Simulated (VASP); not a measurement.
# ZnS (Sphalerite): structure and properties in VASP, part 3 of 4

How well does r2SCAN reproduce what experiment finds for ZnS (Sphalerite)? The cell is relaxed first, and properties follow on it. The start is a cell from a database of measured crystal structures.

VASP 6.6.1, plane waves and PAW; the level of theory is named at each step.

So far, least gap on mesh and path (eV): step 5 (bands along the symmetry lines (r2SCAN)) 2.73. The relaxed cell has a = 5.381 Å (conventional setting).

### Step 7. Optical spectrum (r2SCAN)

Level of this step: r2SCAN; plane waves and PAW (Zn, S) (VASP).

LOPTICS sums transitions from filled to empty bands. NBANDS is raised for it.

File INCAR:

```
SYSTEM = ZnS
PREC = Accurate
ENCUT = 400
EDIFF = 1E-06
NELM = 100
ISMEAR = 0
SIGMA = 0.05
LREAL = .FALSE.
ALGO = Normal
METAGGA = R2SCAN
LASPH = .TRUE.
NBANDS = 25
LORBIT = 11
LWAVE = .FALSE.
LCHARG = .FALSE.
KPAR = 2
LOPTICS = .TRUE.
NEDOS = 1500
CSHIFT = 0.1
```

File POSCAR:

```
ZnS
1.0
    0.0000000000      2.6902736767      2.6902736767
    2.6902736767      0.0000000000      2.6902736767
    2.6902736767      2.6902736767      0.0000000000
Zn S
1 1
Direct
    0.0000000000      0.0000000000      0.0000000000
    0.2500000000      0.2500000000      0.2500000000
```

File KPOINTS:

```
Automatic mesh
0
Gamma
11 11 11
0 0 0
```

PAW data sets: Zn and S (PBE family, release 64).

Started as:

```
$ mpirun -np 2 vasp_std
```

Log:

```text
[... set-up lines as in an earlier step ...]
 entering main loop
       N       E                     dE             d eps       ncg     rms          rms(c)
DAV:   1     0.843888292433E+02    0.84389E+02   -0.67456E+03  2873   0.729E+02
DAV:   2    -0.136271955725E+02   -0.98016E+02   -0.88739E+02  3064   0.194E+02
DAV:   3    -0.218377537034E+02   -0.82106E+01   -0.80946E+01  3374   0.531E+01
DAV:   4    -0.219303349680E+02   -0.92581E-01   -0.92518E-01  3151   0.575E+00
DAV:   5    -0.219306702435E+02   -0.33528E-03   -0.33526E-03  3446   0.348E-01    0.727E+00
DAV:   6    -0.188798264958E+02    0.30508E+01   -0.82823E-01  2869   0.239E+01    0.635E+00
DAV:   7    -0.188456480329E+02    0.34178E-01   -0.29611E-01  3138   0.673E+00    0.378E+00
DAV:   8    -0.188597151734E+02   -0.14067E-01   -0.28432E-02  3320   0.113E+00    0.122E+00
DAV:   9    -0.188606220067E+02   -0.90683E-03   -0.34549E-03  3465   0.107E+00    0.164E-01
DAV:  10    -0.188607384997E+02   -0.11649E-03   -0.92773E-04  2981   0.237E-01    0.112E-01
DAV:  11    -0.188607337709E+02    0.47288E-05   -0.25716E-05  3527   0.390E-02    0.923E-02
DAV:  12    -0.188607602315E+02   -0.26461E-04   -0.49827E-05  3154   0.939E-02    0.279E-02
DAV:  13    -0.188607537533E+02    0.64781E-05   -0.91921E-06  3459   0.270E-02    0.281E-02
DAV:  14    -0.188607527959E+02    0.95743E-06   -0.70496E-07  1811   0.714E-03
   1 F= -.18860753E+02 E0= -.18860753E+02  d E =-.689953E-11
 optical routines
 imaginary and real dielectric function
 direction            1
 direction            2
 direction            3
```

Elapsed: 3 min, on 2 MPI ranks of AMD EPYC 7R43, shared host; peak memory 0.34 GiB; 5.7 min of CPU time.

Parts of OUTCAR (step 7):

```text
   k-points           NKPTS =     56   k-points in BZ     NKDIM =     56   number of bands    NBANDS=     25

   NELECT =      18.0000    total number of electrons

 E-fermi :   2.1553

 k-point     1 :       0.0000    0.0000    0.0000
  band No.  band energies     occupation
    ...
      5      -4.0284      2.00000
      6      -4.0284      2.00000
      7       1.9551      2.00000
      8       1.9551      2.00000
      9       1.9551      2.00000
     10       4.6898      0.00000
     11       8.8460      0.00000
     12       8.8462      0.00000
     13       8.8462      0.00000
     14      14.2735      0.00000
    ...

  Total       -0.0243424     -0.0243424     -0.0243424      0.0000000      0.0000000     -0.0000000
  in kB       -1.0015066     -1.0015066     -1.0015066      0.0000000      0.0000000     -0.0000000
  external PRESSURE =      -1.0015066 kB  Pullay stress =       0.0000000 kB

 POSITION                                       TOTAL-FORCE (eV/Angst)
 -----------------------------------------------------------------------------------
      0.00000      0.00000      0.00000         0.000000      0.000000     -0.000000
      1.34514      1.34514      1.34514        -0.000000     -0.000000      0.000000
 -----------------------------------------------------------------------------------
    total drift:                                0.000012      0.000012      0.000012

  FREE ENERGIE OF THE ION-ELECTRON SYSTEM (eV)
  ---------------------------------------------------
  free  energy   TOTEN  =       -18.8607527959 eV

  energy  without entropy=      -18.8607527959  energy(sigma->0) =      -18.86075280

 plasma frequency squared (from intraband transitions) (eV^2)
  --------------------------------------------------------------------------------------
       0.000       0.000       0.000
       0.000       0.000      -0.000
       0.000      -0.000       0.000

[... 7 parts as in an earlier step ...]

[... 9 further parts left out ...]
```

These are independent-particle spectra without excitons or local fields, and fine structure depends on the mesh and on CSHIFT.

This step gave:

```yaml
bands: 25
fermi_energy: 2.155 eV
pressure: -0.1002 GPa
```

The imaginary dielectric function, xx has structure finer than the step of the table below, so its rows give means over 1 eV, whole bins alone (the curve runs from 0 to 25.0 eV). Peaks (eV: height): 4.7: 4.89, 5.2: 7.14, 6.4: 12.8, 6.9: 13.9, 8.0: 9.27.

Imaginary dielectric function, xx against photon energy; means over each step:

| photon energy (eV) | imaginary dielectric function, xx |
| --- | --- |
| 1 | 0.0254 |
| 2 | 0.0781 |
| 3 | 0.619 |
| 4 | 1.58 |
| 5 | 4.88 |
| 6 | 8.54 |
| 7 | 10.0 |
| 8 | 7.66 |
| 9 | 5.41 |
| 10 | 2.99 |
| 11 | 2.59 |
| 12 | 1.81 |
| 13 | 1.47 |
| 14 | 1.05 |
| 15 | 0.847 |
| 16 | 0.551 |
| 17 | 0.515 |
| 18 | 0.427 |
| 19 | 0.433 |
| 20 | 0.412 |
| 21 | 0.354 |
| 22 | 0.307 |
| 23 | 0.237 |
| 24 | 0.210 |

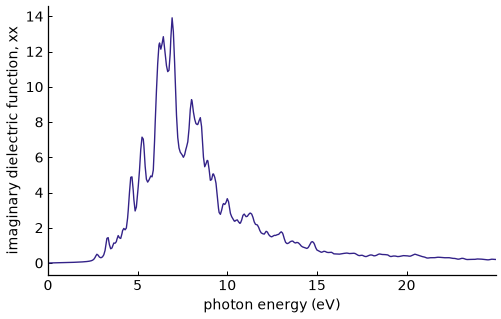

Imaginary dielectric function, xx against photon energy.

Real dielectric function, xx against photon energy:

| photon energy (eV) | real dielectric function, xx |
| --- | --- |
| 0.0 | 5.58 |
| 2.5 | 6.62 |
| 5.0 | 9.78 |
| 7.5 | 0.171 |
| 10.0 | -1.84 |
| 12.5 | -1.02 |
| 15.0 | -0.837 |
| 17.5 | -0.0948 |
| 20.0 | 0.190 |
| 22.5 | 0.251 |

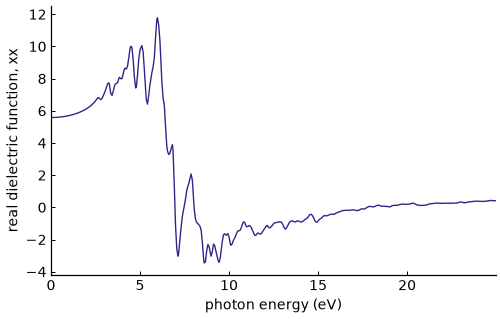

Real dielectric function, xx against photon energy.

The mean of ε2 over directions passes 5 % of its top at 3.18 eV, against a least direct gap of 2.73 eV on this mesh, so the first direct transitions are weak, forbidden or few.

### Step 8. Starting orbitals for the hybrid

A hybrid converges badly from random orbitals, so a cheap semilocal run writes a WAVECAR on the same mesh first.

File INCAR:

```
SYSTEM = ZnS
PREC = Accurate
ENCUT = 400
EDIFF = 1E-05
NELM = 100
ISMEAR = 0
SIGMA = 0.05
LREAL = .FALSE.
ALGO = Normal
METAGGA = R2SCAN
LASPH = .TRUE.
NBANDS = 15
LORBIT = 11
LWAVE = .TRUE.
LCHARG = .FALSE.
KPAR = 2
```

POSCAR is that of step 7.

File KPOINTS:

```
Automatic mesh
0
Gamma
5 5 5
0 0 0
```

Started as:

```
$ mpirun -np 2 vasp_std
```

Log:

```text
[... set-up lines as in an earlier step ...]
 entering main loop
       N       E                     dE             d eps       ncg     rms          rms(c)
DAV:   1     0.674660477373E+02    0.67466E+02   -0.80790E+03   300   0.127E+03
DAV:   2    -0.166827076509E+02   -0.84149E+02   -0.77086E+02   328   0.246E+02
DAV:   3    -0.218711838009E+02   -0.51885E+01   -0.51703E+01   370   0.643E+01
DAV:   4    -0.219212030951E+02   -0.50019E-01   -0.50012E-01   363   0.653E+00
DAV:   5    -0.219217620600E+02   -0.55896E-03   -0.55896E-03   405   0.653E-01    0.725E+00
DAV:   6    -0.188646100857E+02    0.30572E+01   -0.15256E+00   314   0.398E+01    0.649E+00
DAV:   7    -0.188336482705E+02    0.30962E-01   -0.44206E-01   356   0.112E+01    0.375E+00
DAV:   8    -0.188488956041E+02   -0.15247E-01   -0.31842E-02   314   0.175E+00    0.120E+00
DAV:   9    -0.188504967668E+02   -0.16012E-02   -0.29441E-03   385   0.126E+00    0.101E-01
DAV:  10    -0.188506094305E+02   -0.11266E-03   -0.83682E-04   342   0.308E-01    0.703E-02
DAV:  11    -0.188506472159E+02   -0.37785E-04   -0.20261E-04   391   0.385E-01    0.288E-02
DAV:  12    -0.188506502147E+02   -0.29988E-05   -0.60885E-05   328   0.208E-01
   1 F= -.18850650E+02 E0= -.18850650E+02  d E =-.494894E-17
 writing wavefunctions
```

Run time: 28 s. Hardware: 2 MPI ranks; peak memory 0.23 GiB; 54 s of CPU time.

Parts of OUTCAR (step 8):

```text
   k-points           NKPTS =     10   k-points in BZ     NKDIM =     10   number of bands    NBANDS=     15

   NELECT =      18.0000    total number of electrons

 E-fermi :   2.2474

 k-point     1 :       0.0000    0.0000    0.0000
  band No.  band energies     occupation
    ...
      5      -4.0263      2.00000
      6      -4.0263      2.00000
      7       1.9621      2.00000
      8       1.9621      2.00000
      9       1.9621      2.00000
     10       4.6941      0.00000
     11       8.8491      0.00000
     12       8.8493      0.00000
     13       8.8493      0.00000
     14      14.2771      0.00000
    ...

  Total       -0.0440575     -0.0440575     -0.0440575      0.0000000      0.0000000      0.0000000
  in kB       -1.8126381     -1.8126381     -1.8126381      0.0000000      0.0000000      0.0000000
  external PRESSURE =      -1.8126381 kB  Pullay stress =       0.0000000 kB

  FREE ENERGIE OF THE ION-ELECTRON SYSTEM (eV)
  ---------------------------------------------------
  free  energy   TOTEN  =       -18.8506502147 eV

  energy  without entropy=      -18.8506502147  energy(sigma->0) =      -18.85065021

[... 7 parts as in an earlier step ...]

[... 10 further parts left out ...]
```

A gap read on the k-mesh alone can miss the band edges.

Numbers from this step:

```yaml
scf_cycles: 12
bands: 15
irreducible_k_points: 10
free_energy_toten: -18.85 eV
fermi_energy: 2.247 eV
pressure: -0.1813 GPa
gap_on_the_k_mesh: 2.732 eV
least_direct_gap_on_the_k_mesh: 2.732 eV
```

### Step 9. Band structure (HSE06)

This step: HSE06; plane waves and PAW (Zn, S) (VASP 6.6.1).

HSE06 mixes in a quarter of exact exchange at short range, at far higher cost; in semiconductors this cures much of the gap error, while metals seldom gain.

File INCAR:

```
SYSTEM = ZnS
PREC = Accurate
ENCUT = 400
EDIFF = 1E-06
NELM = 100
ISMEAR = 0
SIGMA = 0.05
LREAL = .FALSE.
ALGO = Normal
LHFCALC = .TRUE.
AEXX = 0.25
GGA = PE
HFSCREEN = 0.2
LASPH = .TRUE.
NBANDS = 15
PRECFOCK = Fast
LORBIT = 11
LWAVE = .FALSE.
LCHARG = .FALSE.
KPAR = 2
```

POSCAR is that of step 8.

KPOINTS is that of step 8.

File KPOINTS_OPT:

```
Line mode
6
Line-mode
Reciprocal
  0.00000000   0.00000000   0.00000000 GAMMA
  0.50000000   0.00000000   0.50000000 X

  0.50000000   0.00000000   0.50000000 X
  0.50000000   0.25000000   0.75000000 W

  0.50000000   0.25000000   0.75000000 W
  0.37500000   0.37500000   0.75000000 K

  0.37500000   0.37500000   0.75000000 K
  0.00000000   0.00000000   0.00000000 GAMMA

  0.00000000   0.00000000   0.00000000 GAMMA
  0.50000000   0.50000000   0.50000000 L

  0.50000000   0.50000000   0.50000000 L
  0.62500000   0.25000000   0.62500000 U

  0.62500000   0.25000000   0.62500000 U
  0.50000000   0.25000000   0.75000000 W

  0.50000000   0.25000000   0.75000000 W
  0.50000000   0.50000000   0.50000000 L

  0.50000000   0.50000000   0.50000000 L
  0.37500000   0.37500000   0.75000000 K

  0.62500000   0.25000000   0.62500000 U
  0.50000000   0.00000000   0.50000000 X
```

The run starts from files that an earlier step left in the folder.

Started as:

```
$ mpirun -np 2 vasp_std
```

Log:

```text
[banner, memory and clock lines left out]
running    2 mpi-ranks, on    1 nodes
 distrk:  each k-point on    1 cores,    2 groups
 distr:  one band on    1 cores,    1 groups

 POSCAR found type information on POSCAR ZnS
 POSCAR found :  2 types and       2 ions
 LDA part: xc-table for (Slater+PW92), standard interpolation
 found WAVECAR, reading the header
 POSCAR, INCAR and KPOINTS ok, starting setup
 FFT: planning ... GRIDC
 FFT: planning ... GRID_SOFT
 FFT: planning ... GRID
 reading WAVECAR
 the WAVECAR file was read successfully
 initial charge from wavefunction
 entering main loop
       N       E                     dE             d eps       ncg     rms          rms(c)
DAV:   1    -0.837485919129E+01   -0.83749E+01   -0.11293E-01   386   0.186E+01    0.551E-01
DAV:   2    -0.837680270696E+01   -0.19435E-02   -0.92178E-02   321   0.468E+00    0.324E-01
DAV:   3    -0.837741847871E+01   -0.61577E-03   -0.45943E-03   377   0.867E-01    0.210E-01
DAV:   4    -0.837744883630E+01   -0.30358E-04   -0.32442E-04   356   0.229E-01    0.118E-01
DAV:   5    -0.837745379774E+01   -0.49614E-05   -0.25111E-05   378   0.472E-02    0.686E-02
DAV:   6    -0.837745502668E+01   -0.12289E-05   -0.23166E-06   335   0.199E-02    0.414E-02
DAV:   7    -0.837745498785E+01    0.38831E-07   -0.53496E-07   241   0.901E-03
   1 F= -.83774550E+01 E0= -.83774550E+01  d E =-.378129E-11
 Start KPOINTS_OPT (optional k-point list driver)
k-point batch [1-10\60]
       N       E                     dE             ncg
DAV:   1     0.162110934242E+03   -0.44278E+04      300
DAV:   2    -0.836544576128E+03   -0.99866E+03      328
DAV:   3    -0.899772256252E+03   -0.63228E+02      377
DAV:   4    -0.900846307870E+03   -0.10741E+01      405
DAV:   5    -0.900857777317E+03   -0.11469E-01      419
DAV:   6    -0.900857959636E+03   -0.18232E-03      405
DAV:   7    -0.900857963562E+03   -0.39255E-05      391
DAV:   8    -0.900857963647E+03   -0.84804E-07      304
[...]
k-point batch [51-60\60]
       N       E                     dE             ncg
DAV:   1     0.118400351426E+03   -0.57741E+04      300
DAV:   2    -0.874026331507E+03   -0.99243E+03      349
DAV:   3    -0.939117760417E+03   -0.65091E+02      349
DAV:   4    -0.940244443116E+03   -0.11267E+01      405
DAV:   5    -0.940257709894E+03   -0.13267E-01      391
DAV:   6    -0.940257912701E+03   -0.20281E-03      391
DAV:   7    -0.940257916908E+03   -0.42070E-05      384
DAV:   8    -0.940257916998E+03   -0.90141E-07      297
```

Run time: 13 min. Hardware: 2 MPI ranks; peak memory 0.44 GiB; 26 min of CPU time.

Parts of OUTCAR (step 9):

```text
   k-points           NKPTS =     10   k-points in BZ     NKDIM =    125   number of bands    NBANDS=     15

   NELECT =      18.0000    total number of electrons

  exchange ACFDT corr.  =         0.00000000  see jH, gK, PRB 81, 115126

 E-fermi :   1.7128

 k-point     1 :       0.0000    0.0000    0.0000
  band No.  band energies     occupation
    ...
      5      -5.9431      2.00000
      6      -5.9431      2.00000
      7       1.4948      2.00000
      8       1.4948      2.00000
      9       1.4948      2.00000
     10       4.9049      0.00000
     11       9.1896      0.00000
     12       9.1896      0.00000
     13       9.1896      0.00000
     14      14.7321      0.00000
    ...

 POSITION                                       TOTAL-FORCE (eV/Angst)
 -----------------------------------------------------------------------------------
      0.00000      0.00000      0.00000        -0.000000     -0.000000      0.000000
      1.34514      1.34514      1.34514         0.000000      0.000000     -0.000000
 -----------------------------------------------------------------------------------
    total drift:                               -0.000024     -0.000004      0.000015

  FREE ENERGIE OF THE ION-ELECTRON SYSTEM (eV)
  ---------------------------------------------------
  free  energy   TOTEN  =        -8.3774549879 eV

  energy  without entropy=       -8.3774549878  energy(sigma->0) =       -8.37745499

[... 7 parts as in an earlier step ...]

[... 9 further parts left out ...]
```

The k-mesh is coarse for exact exchange; levels may shift by about 0.1 eV on a finer one.

This step gave:

```yaml
scf_cycles: 7
free_energy_toten: -8.377 eV
fermi_energy: 1.713 eV
least_gap_on_mesh_and_path: 3.410 eV
least_direct_gap_on_mesh_and_path: 3.410 eV
```

Electronic bands along the path, in eV, zero at the valence-band top; v1 is the highest filled band, c1 the lowest empty one:

| point | v4 | v3 | v2 | v1 | c1 | c2 | c3 | c4 |
| --- | --- | --- | --- | --- | --- | --- | --- | --- |
| Γ | -7.44 | 0.00 | 0.00 | 0.00 | 3.41 | 7.69 | 7.69 | 7.69 |
| X | -7.16 | -5.06 | -2.40 | -2.40 | 4.37 | 5.27 | 12.68 | 13.82 |
| W | -6.98 | -4.90 | -3.03 | -2.93 | 6.80 | 7.62 | 9.29 | 9.44 |
| K | -7.03 | -4.97 | -3.41 | -1.96 | 5.23 | 7.34 | 10.83 | 11.34 |
| Γ | -7.44 | 0.00 | 0.00 | 0.00 | 3.41 | 7.69 | 7.69 | 7.69 |
| L | -7.20 | -5.70 | -0.94 | -0.94 | 4.59 | 8.20 | 8.20 | 10.29 |
| U | -7.03 | -4.97 | -3.41 | -1.96 | 5.23 | 7.34 | 10.83 | 11.34 |
| W | -6.98 | -4.90 | -3.03 | -2.93 | 6.80 | 7.62 | 9.29 | 9.44 |
| L | -7.20 | -5.70 | -0.94 | -0.94 | 4.59 | 8.20 | 8.20 | 10.29 |
| K | -7.03 | -4.97 | -3.41 | -1.96 | 5.23 | 7.34 | 10.83 | 11.34 |
| jump to U | -7.03 | -4.97 | -3.41 | -1.96 | 5.23 | 7.34 | 10.83 | 11.34 |
| X | -7.16 | -5.06 | -2.40 | -2.40 | 4.37 | 5.27 | 12.68 | 13.82 |

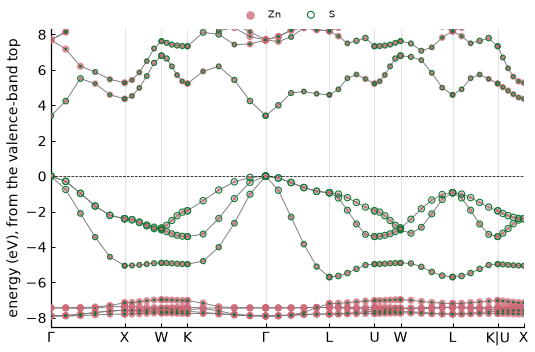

Electronic bands along the path; dots are coloured as in the legend, and their area grows with the weight.

The gap moves by +0.68 eV against r2SCAN, which ran on another mesh.

[end of part 3 of 4]

[Lines on the potential files, build, host, timing and source positions are cut from VASP's logs without a mark.]

[Logs are printed without paths, hosts, clocks, repeated set-up lines and the standing remarks that a program may print on its own settings, such as how far it seeks lower states.]

[Hosts, paths, dates, database ids (printed as entryN), source tags and the programs' standing remarks are cut or masked in the printed files.]

[A measured line is paired with the nearest computed mode of its activity, which favours agreement.]

[In band tables of VASP the shares of atoms and orbitals are scaled to a sum of 1 inside the atoms' spheres.]
